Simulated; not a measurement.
# AlGaN2 (P3m1): Ga_i (6-fold void), q = +3

How does the lattice of AlGaN2 (P3m1) respond to Ga_i (6-fold void) at charge +3, and which states lie at the filling edge? The model is a cell of 72 host atoms with 1 Ga put in.

Calculated with an electronic-structure code; plane-wave PAW DFT, PBEsol; relaxation and single points of a defect supercell at fixed charge in a uniform background.

### Step 1. Set-up

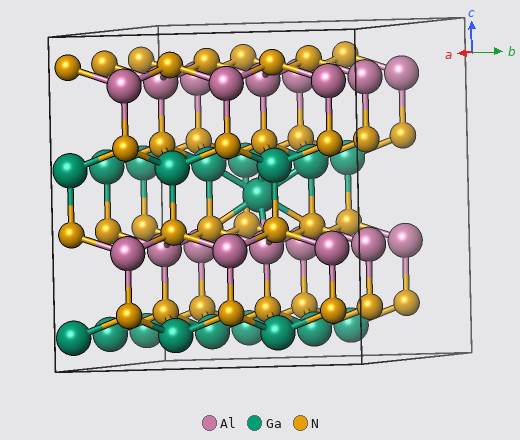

The starting structure, seen slightly off an axis (aluminium pink, gallium teal, nitrogen orange).

The cell holds 73 atoms: 18 Al, 19 Ga and 36 N. Its edges and angles: a = 9.440 Å, b = 9.440 Å, c = 10.193 Å, α = 90.0°, β = 90.0°, γ = 120.0°. It derives from AlGaN2 (space group P3m1). Nearest the centre at fractional (0.209, 0.271, 0.152): Ga73 at 0.00 Å, N3 at 1.86 Å, N11 at 1.86 Å, Al37 at 1.86 Å, Ga2 at 1.86 Å, Ga10 at 1.86 Å, N36 at 1.93 Å, N51 at 2.80 Å. The cell carries charge +3.

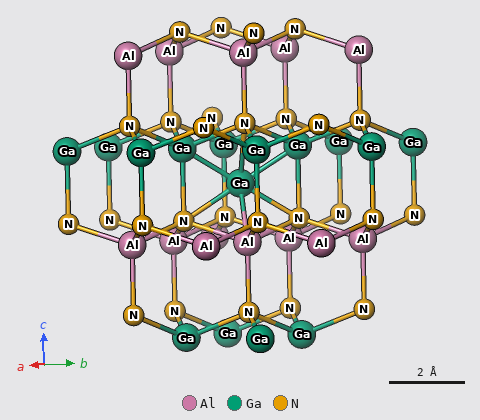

The atoms within 5 Å of the centre.

As a file:

```xyz
73
Lattice="9.4401 0.0000 0.0000 -4.7200 8.1753 0.0000 0.0000 0.0000 10.1926" Properties=species:S:1:pos:R:3 pbc="T T T"
Al    0.0000    0.0000    5.0939
Ga    1.5733    0.9084    2.5339
N     1.5733    0.9084    0.5736
N     0.0000    0.0000    3.1959
Al    0.0000    0.0000   10.1902
Ga    1.5733    0.9084    7.6302
N     1.5733    0.9084    5.6700
N     0.0000    0.0000    8.2923
Al   -1.5733    2.7251    5.0939
Ga    0.0000    3.6335    2.5339
N     0.0000    3.6335    0.5736
N    -1.5733    2.7251    3.1959
Al   -1.5733    2.7251   10.1902
Ga    0.0000    3.6335    7.6302
N     0.0000    3.6335    5.6700
N    -1.5733    2.7251    8.2923
Al   -3.1467    5.4502    5.0939
Ga   -1.5733    6.3586    2.5339
N    -1.5733    6.3586    0.5736
N    -3.1467    5.4502    3.1959
Al   -3.1467    5.4502   10.1902
Ga   -1.5733    6.3586    7.6302
N    -1.5733    6.3586    5.6700
N    -3.1467    5.4502    8.2923
Al    3.1467    0.0000    5.0939
Ga    4.7200    0.9084    2.5339
N     4.7200    0.9084    0.5736
N     3.1467    0.0000    3.1959
Al    3.1467    0.0000   10.1902
Ga    4.7200    0.9084    7.6302
N     4.7200    0.9084    5.6700
N     3.1467    0.0000    8.2923
Al    1.5733    2.7251    5.0939
Ga    3.1467    3.6335    2.5339
N     3.1467    3.6335    0.5736
N     1.5733    2.7251    3.1959
Al    1.5733    2.7251   10.1902
Ga    3.1467    3.6335    7.6302
N     3.1467    3.6335    5.6700
N     1.5733    2.7251    8.2923
Al    0.0000    5.4502    5.0939
Ga    1.5733    6.3586    2.5339
N     1.5733    6.3586    0.5736
N     0.0000    5.4502    3.1959
Al    0.0000    5.4502   10.1902
Ga    1.5733    6.3586    7.6302
N     1.5733    6.3586    5.6700
N     0.0000    5.4502    8.2923
Al    6.2934    0.0000    5.0939
Ga    7.8667    0.9084    2.5339
N     7.8667    0.9084    0.5736
N     6.2934    0.0000    3.1959
Al    6.2934    0.0000   10.1902
Ga    7.8667    0.9084    7.6302
N     7.8667    0.9084    5.6700
N     6.2934    0.0000    8.2923
Al    4.7200    2.7251    5.0939
Ga    6.2934    3.6335    2.5339
N     6.2934    3.6335    0.5736
N     4.7200    2.7251    3.1959
Al    4.7200    2.7251   10.1902
Ga    6.2934    3.6335    7.6302
N     6.2934    3.6335    5.6700
N     4.7200    2.7251    8.2923
Al    3.1467    5.4502    5.0939
Ga    4.7200    6.3586    2.5339
N     4.7200    6.3586    0.5736
N     3.1467    5.4502    3.1959
Al    3.1467    5.4502   10.1902
Ga    4.7200    6.3586    7.6302
N     4.7200    6.3586    5.6700
N     3.1467    5.4502    8.2923
Ga    0.6945    2.2177    1.5518
```

Screening for the image-charge correction: ε∞ = (5.11, 5.11, 5.28), ε0 = (9.11, 9.11, 10.27), from a response run on this crystal (DFPT, PBEsol) at that run's own cell.

The cell's shortest repeat is 9.4 Å.

### Step 2. Geometry, PBEsol

Each atom starts 0.05 Å or so off its site in a random direction: a symmetric start keeps its symmetry, and would miss off-centre moves and Jahn–Teller distortions. Forces are taken at one point at (¼, ¼, ¼). The cell holds 3 electrons fewer than the neutral one, with a uniform background that keeps it neutral on the whole.

File qp3.relax/input.yaml:

```yaml
crystal:
  lattice:
    - [3.14668549, 0.0, 0.0]
    - [-1.57334275, 2.72510957, 0.0]
    - [0.0, 0.0, 5.09631801]
  atoms:
    - { symbol: Al, position: [0.0, 0.0, 0.99952902] }
    - { symbol: Ga, position: [0.66666667, 0.33333333, 0.4972043] }
    - { symbol: "N", position: [0.66666667, 0.33333333, 0.11255905] }
    - { symbol: "N", position: [0.0, 0.0, 0.62710764] }
  supercell: [3, 3, 2]
  defects:
    - { interstitial: { symbol: Ga, position: [0.209209, 0.271271, 0.152244] } }
total_charge: 3
basis:
  ecutwfc: 420
  xc_grid: 2
hamiltonian:
  xc: pbesol
kpoints:
  mp_grid: { grid: [1, 1, 1], shift: [0.25, 0.25, 0.25] }
scf:
  occupations: { method: fixed }
  max_iter: 60
output:
  forces: true
  charged_corrections: { epsilon: [5.11, 5.11, 5.28], static_epsilon: [9.11, 9.11, 10.27] }
relax:
  f_tol: 0.02
  max_steps: 80
  random_displacement: { amplitude: 0.05, seed: 7775 }
checkpoint:
  write: "../qp3.relax.run"
  compress: false
  write_wavefunctions: true
  write_every: 100000
```

Command:

```sh
dft run input.yaml --threads 4 --pin off --max-ram 7536MiB --backend cpu --events-out ev --progress --plain --runs-dir out
```

Numbers of over 12 decimals in the logs are rounded to 6 here.

What it wrote:

```text
[... repeated set-up lines and file paths are left out, and long positions are rounded to six places ...]
Engine: dft, aarch64-unknown-linux-gnu
Pseudopotentials: kind: paw
Pseudopotential: Al, paw, valence charge 3, recommended cutoff 420 eV (normal), Al.paw
Pseudopotential: Ga, paw, valence charge 13, recommended cutoff 420 eV (normal), Ga.paw
Pseudopotential: N, paw, valence charge 5, recommended cutoff 420 eV (normal), N.paw
Functional definition: PBEsol
  exchange = pbesol_x
  correlation = pbesol_c
Crystal: 73 atoms, lattice volume = 786.622 Å³
Basis set: ecut = 420 eV, 15335 PW (Γ), exchange–correlation on 128×128×144 points (8 copies of the dense FFT grid, shifted against one another)
Bands: 312, of which v1, the nominal top of the filled ones, is band 239 counted from 1 (238 counted from 0)
Symmetry: 1 space group operations
k-points: 1
Non-local potential: Al, projectors of the file, l = 0: 2, l = 1: 2, l = 2: 1
Non-local potential: Ga, projectors of the file, l = 0: 2, l = 1: 2, l = 2: 3, l = 3: 1
Non-local potential: N, projectors of the file, l = 0: 2, l = 1: 2, l = 2: 1
PAW form: soft (Blöchl's): semilocal exchange-correlation on the pseudo side does not see the compensation charge
PAW frozen core: Al, regenerated for the run's functional, and the local potential with it (the file was generated under x = pbe(κ = 0.804, μ = 0.219515), c = pbe(β = 0.066725))
PAW frozen core: Ga, regenerated for the run's functional, and the local potential with it (the file was generated under x = pbe(κ = 0.804, μ = 0.219515), c = pbe(β = 0.066725))
PAW frozen core: N, regenerated for the run's functional, and the local potential with it (the file was generated under x = pbe(κ = 0.804, μ = 0.219515), c = pbe(β = 0.066725))
PAW one-centre angular grid: Al, 110 points (default); XC on 64 Gauss nodes
PAW one-centre angular grid: Ga, 590 points (default); XC on 64 Gauss nodes
PAW one-centre angular grid: N, 110 points (default); XC on 64 Gauss nodes
Initial density: superposition of atomic densities (neutral atoms scaled as one to the charged cell's electrons: chi_scale 0, normalization atom), corrected by the library's trained network
Initial wavefunctions: pseudopotential atomic-orbital guess
Functional: x = pbesol(κ = 0.804, μ = 0.123457), c = pbesol(β = 0.046)
SCF iter   1: F=—  HF=-94277.306050 eV  |F-HF|=—  |Δ(HF+E_count)|=         —  Δρ=2.30e-2  dr2=5.34e0  ethr=1.77e-3  ⟨swp⟩=5.0  Hψ=1030  notcnv=0  defer=71
preconditioner: auto → Resta (q_TF=auto, 2.511 Å⁻¹)  ε∞=4.2  [insulator: Δε(μ)=1.691 eV  Ē_g=16.181 eV  n_scr=212 (ndim 8)  ℏωp=28.9 eV  f_vac=0.000  ε∞_Penn≈4.2]
SCF iter   2: F=—  HF=-94275.718780 eV  |F-HF|=—  |Δ(HF+E_count)|=    1.59e0  Δρ=7.97e-3  dr2=8.43e-1  ethr=1.12e-3  ⟨swp⟩=3.0  Hψ=518  notcnv=0  defer=71
SCF iter   3: F=—  HF=-94275.378545 eV  |F-HF|=—  |Δ(HF+E_count)|=   3.40e-1  Δρ=3.76e-3  dr2=1.64e-1  ethr=1.76e-4  ⟨swp⟩=3.0  Hψ=487  notcnv=0  defer=71
SCF iter   4: F=—  HF=-94275.325635 eV  |F-HF|=—  |Δ(HF+E_count)|=   5.29e-2  Δρ=1.39e-3  dr2=1.65e-2  ethr=3.43e-5  ⟨swp⟩=3.0  Hψ=560  notcnv=0  defer=71
SCF iter   5: F=—  HF=-94275.326474 eV  |F-HF|=—  |Δ(HF+E_count)|=   8.39e-4  Δρ=6.17e-4  dr2=2.84e-3  ethr=3.45e-6  ⟨swp⟩=2.0  Hψ=484  notcnv=0  defer=71
SCF iter   6: F=—  HF=-94275.325333 eV  |F-HF|=—  |Δ(HF+E_count)|=   1.14e-3  Δρ=1.63e-4  dr2=3.10e-4  ethr=5.95e-7  ⟨swp⟩=2.0  Hψ=484  notcnv=0  defer=71
SCF iter   7: F=—  HF=-94275.325299 eV  |F-HF|=—  |Δ(HF+E_count)|=   3.35e-5  Δρ=7.54e-5  dr2=4.88e-5  ethr=6.49e-8  ⟨swp⟩=2.0  Hψ=482  notcnv=0  defer=71
SCF iter   8: F=-94275.325293 eV  HF=-94275.325297 eV  |F-HF|=3.76e-6  |Δ(HF+E_count)|=   2.24e-6  Δρ=3.36e-5  dr2=9.59e-6  ethr=2.09e-9  ⟨swp⟩=4.0  Hψ=1033  notcnv=0
SCF 1 converged in 8 iterations: F = -94275.325293 eV  dr2 = 9.59e-6
  greatest PAW one-centre occupation: 0.997 electrons in one spin orbital (limit 2), on the Ga atom at site 72 (counted from 0), in its partial waves of l = 2
relax step   1: F+E_penalty+E_count = -94275.32529330 eV  Δ(F+E_penalty+E_count) = +0.000e0 eV  max|allowed force component| = 1.283e1 eV/Å  Δτ_max = 0.0000 Å  (8 SCF iters, dr2 threshold 1.00e-5 eV, accepted)
[... the SCF cycles and remarks between the steps are left out from here to the last step ...]
relax step   2: F+E_penalty+E_count = -94283.61818263 eV  Δ(F+E_penalty+E_count) = -8.293e0 eV  max|allowed force component| = 4.559e0 eV/Å  Δτ_max = 0.1999 Å  (7 SCF iters, dr2 threshold 1.00e-4 eV, accepted)
relax step   3: F+E_penalty+E_count = -94286.84991960 eV  Δ(F+E_penalty+E_count) = -3.232e0 eV  max|allowed force component| = 1.765e0 eV/Å  Δτ_max = 0.1953 Å  (7 SCF iters, dr2 threshold 1.00e-4 eV, accepted)
relax step   4: F+E_penalty+E_count = -94287.42041931 eV  Δ(F+E_penalty+E_count) = -5.705e-1 eV  max|allowed force component| = 1.116e0 eV/Å  Δτ_max = 0.2000 Å  (6 SCF iters, dr2 threshold 1.00e-4 eV, accepted)
relax step   5: F+E_penalty+E_count = -94287.71159147 eV  Δ(F+E_penalty+E_count) = -2.912e-1 eV  max|allowed force component| = 4.935e-1 eV/Å  Δτ_max = 0.2000 Å  (6 SCF iters, dr2 threshold 1.00e-4 eV, accepted)
relax step   6: F+E_penalty+E_count = -94287.80247081 eV  Δ(F+E_penalty+E_count) = -9.088e-2 eV  max|allowed force component| = 9.570e-2 eV/Å  Δτ_max = 0.1918 Å  (6 SCF iters, dr2 threshold 4.76e-5 eV, accepted)
relax step   7: F+E_penalty+E_count = -94287.80612407 eV  Δ(F+E_penalty+E_count) = -3.653e-3 eV  max|allowed force component| = 3.298e-2 eV/Å  Δτ_max = 0.0106 Å  (6 SCF iters, dr2 threshold 5.72e-7 eV, accepted)
relax step   8: F+E_penalty+E_count = -94287.80555036 eV  Δ(F+E_penalty+E_count) = +5.737e-4 eV  max|allowed force component| = 4.955e-2 eV/Å  Δτ_max = 0.0074 Å  (6 SCF iters, rejected (line search))
SCF iter   1: F=—  HF=-94287.806948 eV  |F-HF|=—  |Δ(HF+E_count)|=         —  Δρ=5.09e-4  dr2=1.15e-3  ethr=2.38e-6  ⟨swp⟩=4.0  Hψ=625  notcnv=0  defer=71
SCF iter   2: F=—  HF=-94287.806635 eV  |F-HF|=—  |Δ(HF+E_count)|=   3.12e-4  Δρ=2.64e-4  dr2=3.40e-4  ethr=2.40e-7  ⟨swp⟩=1.0  Hψ=320  notcnv=0  defer=69
SCF iter   3: F=—  HF=-94287.806527 eV  |F-HF|=—  |Δ(HF+E_count)|=   1.08e-4  Δρ=4.68e-5  dr2=1.57e-5  ethr=7.11e-8  ⟨swp⟩=2.0  Hψ=475  notcnv=0  defer=69
SCF iter   4: F=—  HF=-94287.806496 eV  |F-HF|=—  |Δ(HF+E_count)|=   3.07e-5  Δρ=2.03e-5  dr2=2.87e-6  ethr=3.28e-9  ⟨swp⟩=2.0  Hψ=482  notcnv=0  defer=69
SCF iter   5: F=—  HF=-94287.806496 eV  |F-HF|=—  |Δ(HF+E_count)|=   4.10e-7  Δρ=8.39e-6  dr2=5.22e-7  ethr=6.01e-10  ⟨swp⟩=2.0  Hψ=350  notcnv=0  defer=69
SCF iter   6: F=-94287.806496 eV  HF=-94287.806496 eV  |F-HF|=2.60e-8  |Δ(HF+E_count)|=   8.11e-8  Δρ=2.26e-6  dr2=4.05e-8  ethr=2.09e-11  ⟨swp⟩=4.0  Hψ=901  notcnv=0
SCF 9 converged in 6 iterations: F = -94287.806496 eV  dr2 = 4.05e-8
relax step   9: F+E_penalty+E_count = -94287.80649576 eV  Δ(F+E_penalty+E_count) = -3.717e-4 eV  max|allowed force component| = 1.124e-2 eV/Å  Δτ_max = 0.0025 Å  (6 SCF iters, accepted)
NSCF: frozen V_eff on 1 k-points
the band table was solved once a step of the walk had ended and its energy, with any forces and stress, was formed, with the checks that follow a solve (1355 applications of the Hamiltonian). They found nothing against the state; [...]
SCF converged after 6 iterations
Free energy (F): -94287.806496 eV
Harris-Foulkes:  -94287.806496 eV  (|F-HF|=2.60e-8)
Internal energy: -94287.806496 eV  (E = F + TS)
E sigma→0 (E₀):  -94287.806496 eV
Fermi energy:    8.485284 eV
--- Per-component energies (eV) ---
  E_band       = 29.023430
  E_kinetic    = 7378.751953
  E_local      = -48230.311734  (includes V_loc(G=0)·N_el)
  E_nonlocal   = 9984.977879
  E_hartree    = 21982.676110
  E_xc         = -4155.889039
  E_vxc        = -4371.910801  (∫ρ·V_xc dr)
  E_paw        = -49714.528277  (= ΣΔE_a)
  E_vpaw       = -8697.841668  (= ΣTr[D̂ρ^β])
  E_aug_tail   = 0.002007  (compensation charges beyond the density's cutoff)
  E_ewald      = -31551.238033
  E_core_change = 17.752639  (= ΣΔE_core)
  E_smearing   = -0.000000  (= −TS)
  E_closure    = -0.000000  (closes the sum)
  E_deformation_potential = 53.999196  (in the stress; not in F)
  Σ components = -94287.806496   (vs F -94287.806496, Δ=0.00e0)
--- Forces (eV/Å), atoms counted from 1 ---
  atom   1  Al     0.00079794    -0.00014630     0.00061180
  atom   2  Ga    -0.00936626     0.00696184    -0.00163198
  atom   3  N     -0.00683499     0.00309626     0.00278567
  [... 1 atom left out ...]
  atom   5  Al     0.00043562    -0.00210063    -0.00263761
  [... 4 atoms left out ...]
  atom  10  Ga     0.00069879    -0.01124084    -0.00141224
  atom  11  N      0.00020051    -0.00627246     0.00172148
  [... 1 atom left out ...]
  atom  13  Al    -0.00211178     0.00139941    -0.00136917
  [... 22 atoms left out ...]
  atom  36  N     -0.00443832    -0.00288952    -0.00155648
  atom  37  Al     0.00201086     0.00108896     0.00014498
  [... 13 atoms left out ...]
  atom  51  N     -0.00049019    -0.00063506    -0.00110629
  [... 21 atoms left out ...]
  atom  73  Ga     0.00454941     0.00241633     0.00313159
  max |Σ_I F_I| component: 1.66e-4 eV/Å
--- Charged-cell corrections in eV (Makov–Payne, q = +3.000 e, ε = [9.110, 9.110, 10.270]) ---
  F (periodic)     = -94287.806496  (uncorrected; the corrections below are reported, never added to it)
  E_corr1          = +2.112095  (monopole, q²α_M/2ε̄L, of the cell on which ε is isotropic)
  F Makov-Payne    = -94285.694401  (F + E_corr1; no measured alignment; for a localised charge, not one spread in a band: unchecked)
  no potential alignment in this run, which stands beside a crystal: run the host's input off dft write-host-input, and read the two finished runs by dft place-levels (neither reads a slab, a wire or a sheet, whose cell leaves a vacuum)
--- Band table (eV) ---
  k-point 0: bands = ["-7.3103", "-7.0629", "-7.0538", "-6.9658", [... 304 left out ...] "17.8642", "17.9412", "17.9549", "18.0815"]
--- Relaxed structure (9 steps of the walk, 8 accepted, 0 SCFs on fresh bases) ---
  F+E_penalty+E_count = -94287.80649576 eV   max|allowed force component| = 1.124e-2 eV/Å
  atoms:
    - { symbol: Al, position: [0.000906, -0.000985, 0.502748] }
    - { symbol: Ga, position: [0.234310, 0.101050, 0.273175] }
    - { symbol: N, position: [0.219728, 0.115688, 0.056999] }
    [... 1 atom left out ...]
    - { symbol: Al, position: [-0.006910, -0.016842, 0.984471] }
    [... 4 atoms left out ...]
    - { symbol: Ga, position: [0.234064, 0.466305, 0.272251] }
    - { symbol: N, position: [0.219756, 0.435569, 0.057472] }
    [... 1 atom left out ...]
    - { symbol: Al, position: [-0.006505, 0.341914, 0.984825] }
    [... 22 atoms left out ...]
    - { symbol: N, position: [0.332228, 0.332788, 0.310645] }
    - { symbol: Al, position: [0.352219, 0.342297, 0.984478] }
    [... 13 atoms left out ...]
    - { symbol: N, position: [0.899850, 0.115645, 0.057444] }
    [... 21 atoms left out ...]
    - { symbol: Ga, position: [0.113229, 0.222058, 0.142961] }
```

Run time: 1.9 min. Hardware: 4 threads of Arm Neoverse V1, shared host; peak memory 1.7 GiB.

Relaxation path:

```
step  energy less that of the first step (eV)  largest force component (eV/Å)
   1                                   0.0000                         12.8254
   2                                  -8.2929                          4.5592
   3                                 -11.5246                          1.7654
   4                                 -12.0951                          1.1164
   5                                 -12.3863                          0.4935
   6                                 -12.4772                          0.0957
   7                                 -12.4808                          0.0330
   8                                 -12.4803                          0.0495
   9                                 -12.4812                          0.0112
```

Relaxation step 8 was tried and not accepted.

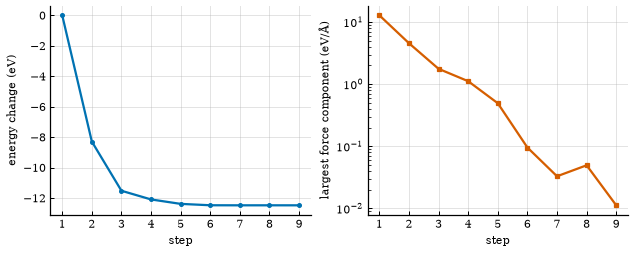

Energy and largest force along the relaxation.

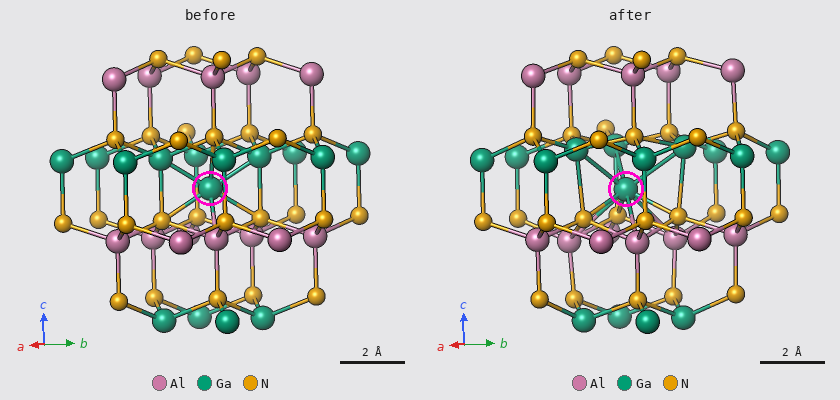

Before and after: the atoms that start within 5 Å of the centre. Ga73, which moves most, is ringed if it is among them.

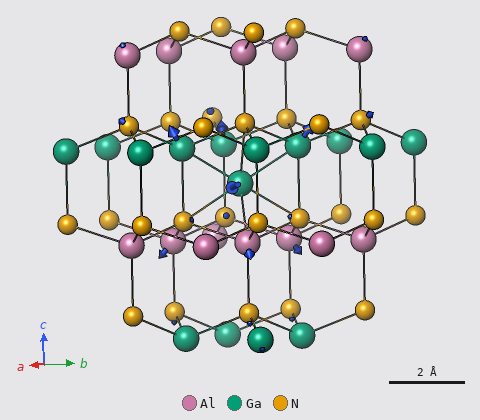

Displacements in the relaxation from the typed sites near the centre, exaggerated, the mean shift taken out; the longest in the cell stands for 0.79 Å.

The atoms that moved most (Å, from the sites as typed, ahead of the random displacement, the mean shift of all atoms taken out):

| atom | dx | dy | dz | length |
| --- | --- | --- | --- | --- |
| Ga73 | -0.678 | -0.400 | -0.092 | 0.793 |
| Ga2 | 0.157 | -0.080 | 0.253 | 0.309 |
| Ga10 | 0.004 | 0.181 | 0.244 | 0.304 |
| Ga50 | -0.145 | -0.078 | 0.244 | 0.295 |
| Al37 | 0.132 | 0.076 | -0.153 | 0.216 |
| Al5 | 0.010 | -0.135 | -0.153 | 0.205 |
| Al13 | -0.106 | 0.073 | -0.150 | 0.197 |
| N44 | 0.010 | 0.116 | 0.061 | 0.132 |

The largest force component ends at 0.0112 eV/Å, within the tolerance of 0.02 eV/Å. The energy fell by 12.48 eV, counted from the randomly displaced start.

Neighbours of Ga73 at the end:

```
atom  distance (Å)
  N3         1.948
 N51         1.950
 N11         1.951
 Ga2         2.383
Ga50         2.392
Ga10         2.392
  N4         2.475
 N36         2.475
 N12         2.491
 Al5         2.535
Al37         2.535
```

[end of part 1 of 2]

[Logs are printed without paths, hosts, clocks, repeated set-up lines and the standing remarks that a program may print on its own settings, such as how far it seeks lower states.]

[Hosts, paths, dates, database ids (printed as entryN), source tags and the programs' standing remarks are cut or masked in the printed files.]

[A defect's name tells the site on which it was built; relaxed atoms can leave that site.]

[For some hosts the program warned that the k-mesh of the response run may be too coarse for force constants and the static dielectric constant; such warnings are not shown here.]
